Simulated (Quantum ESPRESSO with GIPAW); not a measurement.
# ¹³C NMR spectrum of KHCO₃, calculated

Kalicinite (KHCO₃), monoclinic, space group P2₁/c (No. 14). Shieldings were computed by the GIPAW method with PBEsol in Quantum ESPRESSO, after the atoms had been relaxed with PBEsol-D3(BJ) in the given cell. Shifts (zero: tetramethylsilane) follow from the shieldings by a line fitted to 5 measured values of other solids, which scatter about it by 0.8 ppm. The spectrum is drawn from the tensors for spinning at 15 kHz in 14.1 T, with lines 0.80 ppm wide; couplings between nuclei are left out.

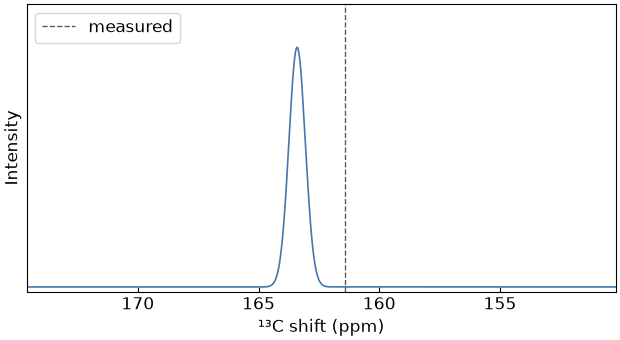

All C atoms are equivalent, each with three O at 1.26 to 1.35 Å.

Spinning sidebands, none over 3 % of the strongest line, lie outside the window. Measured shift (dashed): 161.4 ppm, in “Capturing carbon dioxide from air with charged-sorbents” (2024, PMC11186774). The calculation misses it by 2.0 ppm.

Measured cost of this study's runs, whether or not they are used above (PBEsol, KHCO3, 24 atoms, k-mesh 4×3×1, cutoff 40 Ry), all on 8 MPI ranks of AMD EPYC 7B13 (Zen 3), shared host:

| program | run | wall time |
| --- | --- | --- |
| Quantum ESPRESSO's pw.x | SCF | 39 s |
| Quantum ESPRESSO's gipaw.x | NMR shieldings | 4.1 min |

Each time is that of one step. Some steps read the files of earlier runs, which need not all be listed here.

[This study's Quantum ESPRESSO runs used a patched development version (8.0dev).]
